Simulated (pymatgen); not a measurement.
# Simulated X-ray powder pattern of CsCu₂I₃

CsCu₂I₃ (space group Cmcm, No. 63); a = 10.548 Å, b = 13.172 Å and c = 6.097 Å. This is a computed pattern, not a measured one: kinematic X-ray intensities for Ag Kα radiation (0.5609 Å) from 1° to 14°, with a B factor of 0.3 Å² and neutral spherical atoms. Lines under 0.5 % of the strongest are left out.

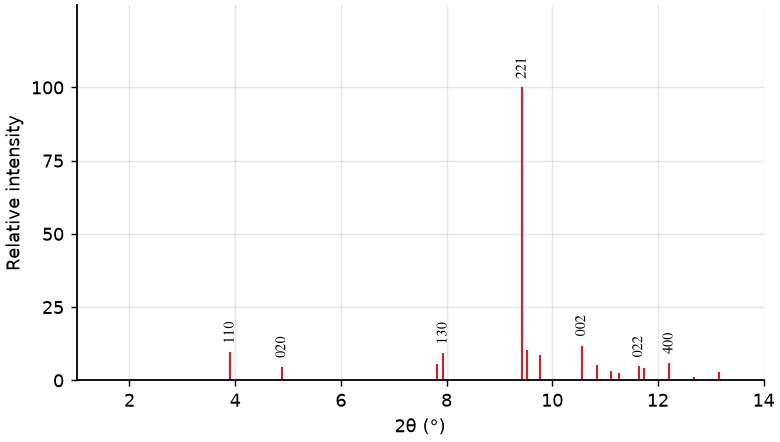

(221) dominates at 2θ = 9.43° (d = 3.412 Å). The next strongest, (002) at 10.56°, reaches 12 % of it. The first line, (110) at 3.90°, comes from the widest-spaced planes that reflect noticeably, 8.233 Å apart. h + k is even for every line, because the cell is C-centred.

The nine strongest lines:

```
2θ (°)  d (Å)  hkl  planes  relative intensity
  3.90  8.233  110       4                  10
  7.81  4.117  220       4                   6
  7.93  4.054  130       4                   9
  9.43  3.412  221       8                 100
  9.53  3.376  131       8                  10
  9.77  3.293  040       2                   9
 10.56  3.049  002       2                  12
 10.85  2.967  311       8                   5
 12.21  2.637  400       2                   6
```

Cost of the run (pymatgen, X-ray powder pattern, CsCu2I3): 1.4 s of wall time on 1 thread of Arm Neoverse V1, shared host.
